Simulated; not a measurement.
# K2FeO3: one candidate of a structure search

Aim: relax a trial structure of K2FeO3 and see where it ends.

Method: DFT PBE, scalar-relativistic, plane waves, PAW.

## 1. The starting structure

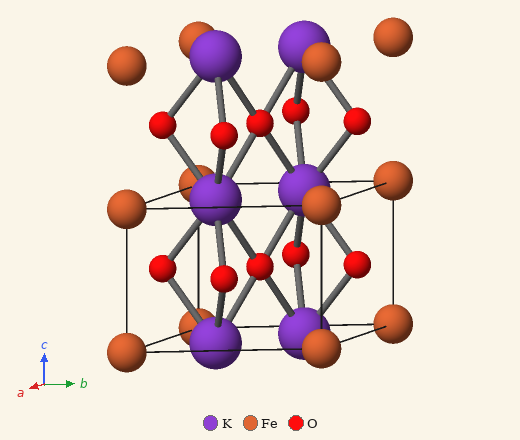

The starting structure, seen slightly off an axis (potassium purple, iron orange, oxygen red). 1×1×2 cells are drawn. Atoms on the faces are drawn again on the opposite ones.

Structure file:

```
CELL_PARAMETERS angstrom
5.60650 0.00000 0.00000
-2.80325 4.85537 0.00000
0.00000 0.00000 4.11717
ATOMIC_POSITIONS crystal
K 0.66667 0.33333 0.00000
K 0.33333 0.66667 0.00000
Fe 0.00000 0.00000 0.00000
O 0.00000 0.50000 0.50000
O 0.50000 0.00000 0.50000
O 0.50000 0.50000 0.50000
```

The cell is invented: species swapped into a database cell of LaAl2Ag3 (P6/mmm, No. 191), with Fe on the La sites, K on the Al sites and O on the Ag sites. Lengths come from tabulated atomic sizes and are only a guess.

## 2. The guess as it stands, on a coarse mesh

File input.yaml:

```yaml
crystal:
  lattice:
    - [5.60649903, 0.0, 0.0]
    - [-2.80324952, 4.85537059, 0.0]
    - [0.0, 0.0, 4.11717105]
  atoms:
    - { symbol: K, position: [0.66666667, 0.33333333, 0.0] }
    - { symbol: K, position: [0.33333333, 0.66666667, 0.0] }
    - { symbol: Fe, position: [0.0, 0.0, 0.0], spin: 4.0 }
    - { symbol: O, position: [0.0, 0.5, 0.5] }
    - { symbol: O, position: [0.5, 0.0, 0.5] }
    - { symbol: O, position: [0.5, 0.5, 0.5] }
basis:
  ecutwfc: 420
kpoints:
  mp_grid: { grid: [6, 6, 4] }
hamiltonian:
  xc: pbe
scf:
  occupations: { method: gaussian, width: 0.1 }
  lower_state_search: "off"
output:
  forces: true
  stress: true
  eigenvalues: true
  populations: true
magnetization:
  spin_polarized: true
```

Started as:

```sh
> dft run input.yaml --threads 1 --pin off --max-ram 2560MiB --backend cpu --events-out ev --progress --plain --runs-dir out
```

The program printed, cut to the lines that bear on the results:

```text
Warning: RAYON_NUM_THREADS=1 ignored (pool sized by the plan → 1); use --threads N
[...]
Pseudopotentials: kind: paw
Pseudopotential: K, paw, valence charge 9, recommended cutoff 420 eV (normal), K.paw
Pseudopotential: Fe, paw, valence charge 16, recommended cutoff 420 eV (normal), Fe.paw
Pseudopotential: O, paw, valence charge 6, recommended cutoff 420 eV (normal), O.paw
Functional definition: PBE
[...]
Crystal: 6 atoms, lattice volume = 112.076 Å³
Basis set: ecut = 420 eV, 2221 PW (Γ), exchange–correlation on 80×80×60 points (8 copies of the dense FFT grid, shifted against one another)
Bands: 34, of which v1, the nominal top of the filled ones, is band 26 counted from 1 (25 counted from 0)
Symmetry: 24 space group operations
[...]
  atom   3  Fe     0.00000000    -0.00000000     0.00000000
  atom   4  O      0.00000000     0.00000000     0.00000000
  atom   5  O      0.00000000     0.00000000     0.00000000
  atom   6  O      0.00000000    -0.00000000     0.00000000
[...]
--- Stress (GPa, compression-positive) ---
        4.070718      -0.000000       0.000000
       -0.000000       4.070718       0.000000
        0.000000       0.000000      -5.059491
  P = ⅓ Tr σ = 1.0273 GPa (10.273 kbar)
--- Band table (eV; the first three rows and the last of 42) ---
[...]
--- Löwdin populations: 6 sites ---
  site symbol       q [e]    m [muB]
     0      K      8.2344     0.0358
     1      K      8.2344     0.0358
     2     Fe     15.2192     3.6811
     3      O      6.6656    -1.0198
     4      O      6.6656    -1.0198
     5      O      6.6656    -1.0198
  spilling = 0.006060 (of n_electrons = 52.000000)
```

Wall time 3.7 min (1 thread of Intel Xeon at 2.50GHz (Skylake/Cascade Lake), shared host); peak memory 0.67 GiB.

By site:

```csv
atom,moment in the atom's sphere (μB),Löwdin electrons
K1,0.01,8.23
K2,0.01,8.23
Fe3,3.52,15.22
O4,-0.98,6.67
O5,-0.98,6.67
O6,-0.98,6.67
```

The Löwdin counts miss 0.32 of the 52 electrons, which the atomic orbitals do not span, so they are no charges.

From the probe: pressure 1.0 GPa, largest force 0.00 eV/Å, gap on this mesh none (metal). The relaxation goes to the converged mesh at once.

(Continued in part 2 of 3.)
